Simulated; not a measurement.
GeSi: single-point calculation

- system: GeSi (P6₃mc, 8 atoms in the cell)
- method: DFT r2SCAN, scalar-relativistic, plane waves, PAW, no spin polarisation

The structure derives from a Materials Project entry. It belongs to a series of runs on one base structure; here: the relaxed cell repeated 2 times.

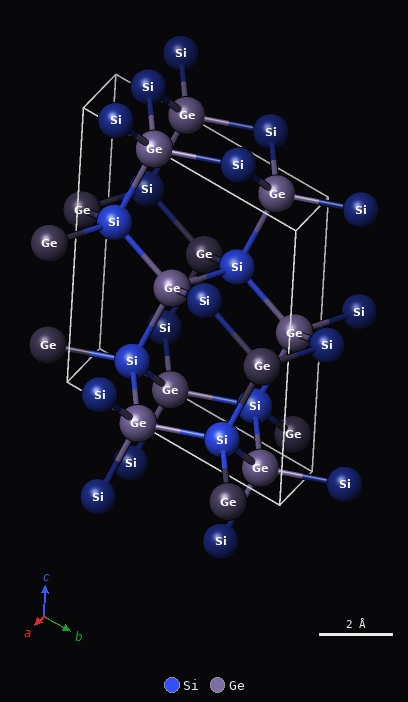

*The input geometry (ball-and-stick view of the cell of the calculation, seen slightly off an axis; neighbours outside the cell are drawn fainter). An atom can appear more than once, as a periodic image.*

## The input
```yaml
crystal:
  lattice:
    - [-3.9043776423, 0.0, 0.0]
    - [0.0, 6.7625804485, 0.0]
    - [1.9521888212, -3.3812902242, -6.4536796691]
  atoms:
    - { symbol: Si, position: [0.0627669241, 0.7294335907, 0.1255338482] }
    - { symbol: Si, position: [0.5627669241, 0.2294335907, 0.1255338482] }
    - { symbol: Si, position: [0.8127669241, 0.1461002574, 0.6255338482] }
    - { symbol: Si, position: [0.3127669241, 0.6461002574, 0.6255338482] }
    - { symbol: Ge, position: [0.2497335759, 0.9164002426, 0.4994671518] }
    - { symbol: Ge, position: [0.7497335759, 0.4164002426, 0.4994671518] }
    - { symbol: Ge, position: [0.9997335759, 0.3330669093, 0.9994671518] }
    - { symbol: Ge, position: [0.4997335759, 0.8330669093, 0.9994671518] }
basis:
  ecutwfc: 500
kpoints:
  mp_grid: { grid: [8, 8, 8] }
hamiltonian:
  xc: r2scan
scf:
  occupations: { method: gaussian, width: 0.05 }
output:
  forces: true
  stress: true
  eigenvalues: true
```

Run as:
```bash
dft run input.yaml --threads 2 --pin off --max-ram 5120MiB --backend cpu --events-out ev --progress --plain --runs-dir out
```

## Output
```
Engine: dft, aarch64-unknown-linux-gnu
Pseudopotentials: kind: paw
Pseudopotential: Si, paw, valence charge 4, recommended cutoff 500 eV (meta_gga), Si.paw
Pseudopotential: Ge, paw, valence charge 14, recommended cutoff 500 eV (meta_gga), Ge.paw
Functional definition: r2SCAN
  parameter k0 = 0.174
  parameter k1 = 0.065
  parameter a1 = 4.9479
  exchange = r2scan_x(k0 = k0, k1 = k1, a1 = a1)
  correlation = r2scan_c
Crystal: 8 atoms, lattice volume = 170.401 Å³
Basis set: ecut = 500 eV, 4297 PW (Γ), exchange–correlation on 120×200×240 points (64 copies of the dense FFT grid, shifted against one another)
Bands: 44, of which v1, the nominal top of the filled ones, is band 36 counted from 1 (35 counted from 0)
Symmetry: 8 space group operations
Space group: P63mc (ITA 186), of the structure as read, at distance tolerance 5.5e-5 Å
k-points: 95 of 512 (time reversal used)
Non-local potential: Si, projectors of the file, l = 0: 2, l = 1: 2, l = 2: 2
Non-local potential: Ge, projectors of the file, l = 0: 2, l = 1: 2, l = 2: 3, l = 3: 1
PAW form: soft (Blöchl's): semilocal exchange-correlation on the pseudo side does not see the compensation charge
PAW frozen core: Si, regenerated for the run's functional (the file was generated under x = pbe(κ = 0.804, μ = 0.2195149727645171), c = pbe(β = 0.06672455060314922))
PAW frozen core: Ge, regenerated for the run's functional (the file was generated under x = pbe(κ = 0.804, μ = 0.2195149727645171), c = pbe(β = 0.06672455060314922))
PAW one-centre angular grid: Si, 302 points (default); XC on 160 Gauss nodes
PAW one-centre angular grid: Ge, 590 points (default); XC on 160 Gauss nodes
Initial density: superposition of atomic densities (neutral atoms: chi_scale 0, normalization atom), corrected by the library's trained network
Initial wavefunctions: pseudopotential atomic-orbital guess
Functional: x = r2scan, c = r2scan; τ floored in thin density (d = 2e-4 eV/Å³)
SCF iter   1: F=—  HF=-19767.630127 eV  |F-HF|=—  |Δ(HF+E_count)|=         —  Δρ=5.70e-3  dr2=5.18e-2  dr2_τ=3.16e-2  ethr=1.77e-3  ⟨swp⟩=7.1  Hψ=17370  notcnv=0  defer=4
preconditioner: auto → Resta (q_TF=auto, 2.363 Å⁻¹)  ε∞=4.5  [insulator: Δε(μ)=0.647 eV  Ē_g=8.594 eV  σ=0.050 eV  W_gap=1.00  n_scr=38 (ndim 8)  ℏωp=16.1 eV  f_vac=0.013  D(μ)=0.00/eV (n_scr^D=0)  ε∞_Penn≈4.5]
SCF iter   2: F=—  HF=-19767.668346 eV  |F-HF|=—  |Δ(HF+E_count)|=   3.82e-2  Δρ=2.17e-3  dr2=7.48e-3  dr2_τ=8.84e-5  ethr=7.19e-5  ⟨swp⟩=2.0  Hψ=8866  notcnv=0  defer=258
SCF iter   3: F=—  HF=-19767.666774 eV  |F-HF|=—  |Δ(HF+E_count)|=   1.57e-3  Δρ=1.36e-3  dr2=2.55e-3  dr2_τ=2.04e-5  ethr=1.04e-5  ⟨swp⟩=2.0  Hψ=5869  notcnv=0  defer=163
automatic band count: iteration 3 solves 43 bands in place of 44: the levels show a gap, and the empty bands left out lie too high to hold charge; the band table lists the bands solved (type scf.n_extra_bands for more)
SCF iter   4: F=—  HF=-19767.666440 eV  |F-HF|=—  |Δ(HF+E_count)|=   3.34e-4  Δρ=2.09e-4  dr2=4.78e-5  dr2_τ=3.74e-7  ethr=3.54e-6  ⟨swp⟩=2.0  Hψ=5352  notcnv=0  defer=163
SCF iter   5: F=—  HF=-19767.666445 eV  |F-HF|=—  |Δ(HF+E_count)|=   5.34e-6  Δρ=4.40e-5  dr2=2.82e-6  dr2_τ=2.71e-8  ethr=6.64e-8  ⟨swp⟩=2.0  Hψ=7326  notcnv=0  defer=163
SCF iter   6: F=-19767.666444 eV  HF=-19767.666444 eV  |F-HF|=4.56e-8  |Δ(HF+E_count)|=   8.89e-7  Δρ=6.11e-6  dr2=8.14e-8  dr2_τ=5.76e-10  ethr=1.39e-10  ⟨swp⟩=7.2  Hψ=20152  notcnv=0
SCF 1 converged in 6 iterations: F = -19767.666444 eV  dr2 = 8.14e-8
  greatest PAW one-centre occupation: 0.998 electrons in one spin orbital (limit 2), on the Ge atom at site 7 (counted from 0), in its partial waves of l = 2
SCF converged after 6 iterations
Free energy (F): -19767.666444 eV
Harris-Foulkes:  -19767.666444 eV  (|F-HF|=4.56e-8)
Internal energy: -19767.666444 eV  (E = F + TS)
E sigma→0 (E₀):  -19767.666444 eV
Fermi energy:    7.901316 eV
--- Per-component energies (eV) ---
  E_band       = -645.719734
  E_kinetic    = 606.161180
  E_local      = -10611.335107  (includes V_loc(G=0)·N_el)
  E_nonlocal   = 1781.258968
  E_hartree    = 4671.152372
  E_xc         = -482.792529
  E_vxc        = -471.122453  (∫ρ·V_xc dr)
  E_paw        = -10216.038469  (= ΣΔE_a)
  E_vpaw       = -1316.005027  (= ΣTr[D̂ρ^β])
  E_aug_tail   = 0.000074  (compensation charges beyond the density's cutoff)
  E_vtau       = 23.025688  (kinetic-family band-sum trace: ∫τ·v_τ [+ j·A + Jᵃ·Aᵃ] dr)
  E_ewald      = -5511.424139
  E_core_change = -4.648795  (= ΣΔE_core)
  E_smearing   = -0.000000  (= −TS)
  E_closure    = 0.000000  (closes the sum)
  Σ components = -19767.666444   (vs F -19767.666444, Δ=0.00e0)
--- Forces (eV/Å), atoms counted from 1 ---
  atom   1  Si    -0.00000000     0.00106145     0.00303531
  atom   2  Si    -0.00000000     0.00106145     0.00303531
  atom   3  Si    -0.00000000    -0.00106145     0.00303531
  atom   4  Si    -0.00000000    -0.00106145     0.00303531
  atom   5  Ge     0.00000000     0.00112299    -0.00303314
  atom   6  Ge     0.00000000     0.00112299    -0.00303314
  atom   7  Ge     0.00000000    -0.00112299    -0.00303314
  atom   8  Ge     0.00000000    -0.00112299    -0.00303314
  max |Σ_I F_I| component: 8.67e-6 eV/Å
--- Stress (GPa, compression-positive) ---
        0.001113       0.000000      -0.000000
        0.000000      -0.037957      -0.000000
       -0.000000      -0.000000       0.041022
  P = ⅓ Tr σ = 0.0014 GPa (0.014 kbar)
--- Band table (eV; the first three rows and the last of 95) ---
  k-point 0: bands = ["-17.5785", "-17.5785", "-17.5759", "-17.5759", "-17.5723", "-17.5722", "-17.5691", "-17.5691", "-17.5659", "-17.5659", "-17.5644", "-17.5644", "-17.5425", "-17.5424", "-17.5424", "-17.5422", "-17.5382", "-17.5380", "-17.5365", "-17.5365", "-5.6135", "-3.3603", "-2.7615", "-2.7615", "-0.3034", "-0.3034", "-0.1829", "4.8627", "4.8627", "4.9381", "4.9381", "5.9122", "5.9124", "7.2362", "7.5714", "7.5716", "8.3573", "8.4997", "8.4997", "9.5003", "9.6833", "9.6833", "9.8028"]
  k-point 1: bands = ["-17.5792", "-17.5776", "-17.5759", "-17.5759", "-17.5722", "-17.5721", "-17.5692", "-17.5692", "-17.5670", "-17.5654", "-17.5649", "-17.5634", "-17.5431", "-17.5423", "-17.5420", "-17.5418", "-17.5384", "-17.5381", "-17.5372", "-17.5357", "-5.5622", "-3.5399", "-3.0430", "-2.4438", "-0.5855", "0.0611", "0.0985", "4.1399", "4.6515", "5.2492", "5.2692", "5.9552", "5.9554", "6.5495", "7.4640", "7.4641", "8.3109", "8.4094", "8.5824", "9.9054", "9.9056", "9.9387", "10.1667"]
  k-point 2: bands = ["-17.5796", "-17.5766", "-17.5759", "-17.5758", "-17.5719", "-17.5718", "-17.5696", "-17.5696", "-17.5681", "-17.5663", "-17.5640", "-17.5627", "-17.5438", "-17.5418", "-17.5416", "-17.5414", "-17.5388", "-17.5385", "-17.5378", "-17.5349", "-5.4093", "-3.9459", "-3.2581", "-2.1467", "-0.7498", "0.4578", "0.8086", "3.4096", "4.4340", "5.0593", "5.3379", "5.6010", "6.0824", "6.0826", "7.1996", "7.1998", "8.4179", "8.5643", "8.7196", "9.9927", "10.1661", "10.1663", "10.4412"]
  k-point 94: bands = ["-17.5798", "-17.5798", "-17.5766", "-17.5766", "-17.5681", "-17.5681", "-17.5664", "-17.5664", "-17.5638", "-17.5638", "-17.5627", "-17.5627", "-17.5436", "-17.5436", "-17.5412", "-17.5412", "-17.5380", "-17.5380", "-17.5351", "-17.5351", "-3.2582", "-3.2582", "-2.1467", "-2.1467", "-0.7498", "-0.7498", "0.4578", "0.4578", "3.4097", "3.4097", "4.4342", "4.4342", "5.0592", "5.0592", "5.6012", "5.6012", "8.4176", "8.4176", "8.7195", "8.7195", "10.4410", "10.4410", "11.3497"]
```

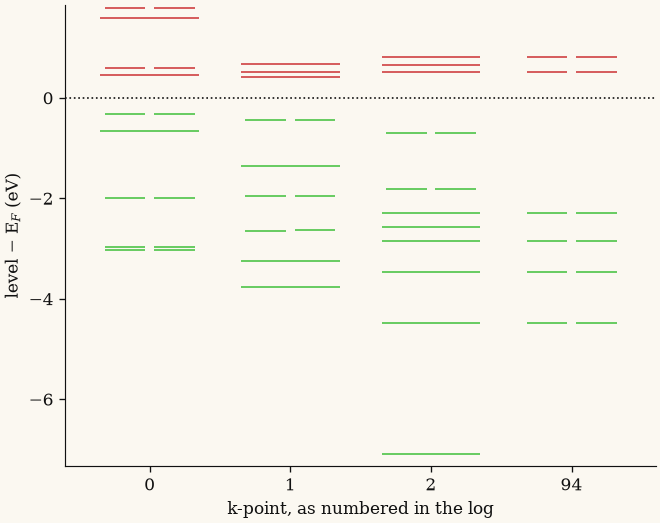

*Kohn–Sham levels near the Fermi level (dotted) at the few k-points that the log prints; levels within 0.02 eV of each other stand side by side.*

Among these points the highest filled and lowest empty levels are 0.74 eV apart; the gap on the full mesh, 0.66 eV, has an edge at a point that isn't printed.

## Results in brief

| quantity | value |
| --- | --- |
| outcome | converged |
| space group (tolerance 0.01 Å) | P6₃mc (186) |
| electrons treated | 72 |
| free energy | −19767.6664 eV |
| Fermi energy | 7.901 eV |
| gap on the k-point mesh | 0.66 eV |
| pressure | 0.00 GPa |
| largest force (length of the vector) | 0.003 eV/Å |
| hardware | 2 threads of Arm Neoverse V2, 24 GiB of memory available, shared host |
| wall time | 50 s (CPU time 99 s) |
| peak memory | 1.1 GiB |
